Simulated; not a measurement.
A periodic structure is given below.

```yaml
crystal:
  lattice:
    - [3.09177, 0.00000, 0.00000]
    - [-1.54588, 2.67755, 0.00000]
    - [0.00000, 0.00000, 5.07402]
  atoms:
    - { symbol: Si, position: [0.33333, 0.66667, 0.00456] }
    - { symbol: Si, position: [0.66667, 0.33333, 0.50456] }
    - { symbol: C, position: [0.33333, 0.66667, 0.38044] }
    - { symbol: C, position: [0.66667, 0.33333, 0.88044] }
```

### Interpret the file: composition, symmetry and coordination.

The solid is SiC. It belongs to space group P6_3mc (No. 186) and has a primitive hexagonal lattice. The prototype is wurtzite. One cell contains 2 Si, 2 C, 4 atoms in all. Si bonds to four C in a tetrahedral arrangement at 1.89 to 1.91 Å. Each C has four Si in a tetrahedral arrangement at 1.89 to 1.91 Å. The bonds build a three-dimensional framework.

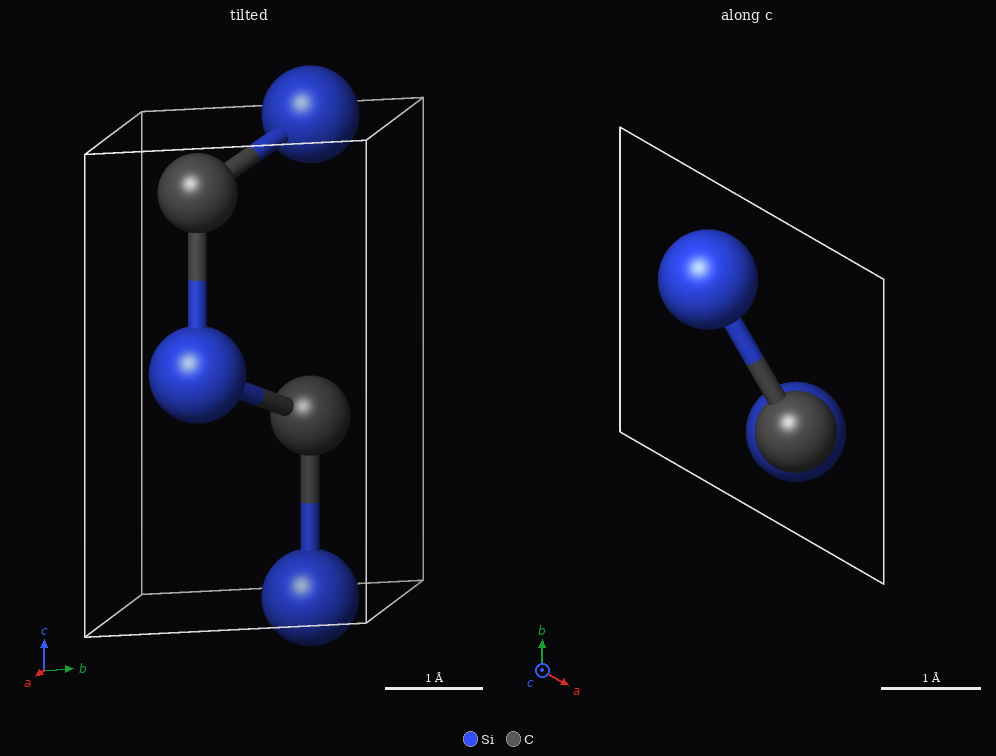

Drawn in the ball-and-stick manner and seen slightly off an axis and along the c axis. One conventional unit cell is framed, with atoms on its boundary repeated. Colours: silicon blue, carbon dark grey.

It goes back to a structure as deposited in the Crystallography Open Database. Earlier steps of the study, as a rule a relaxation of our own, may have changed the cell and positions, so they can lie some per cent off the listed ones. It was set up as input for a calculation with the program.

Timing: a run of the PBEsol single point behind this (4 atoms in its input) was stopped at its time limit after 29 s of wall time on one thread of Arm Neoverse V2, with a peak memory of 0.34 GiB. Launch command: `dft run input.yaml --threads 1 --pin off --max-ram 2560MiB --backend cpu --events-out ev --progress --plain --runs-dir out`. The host was shared, so the time is rough. The program was a development build.
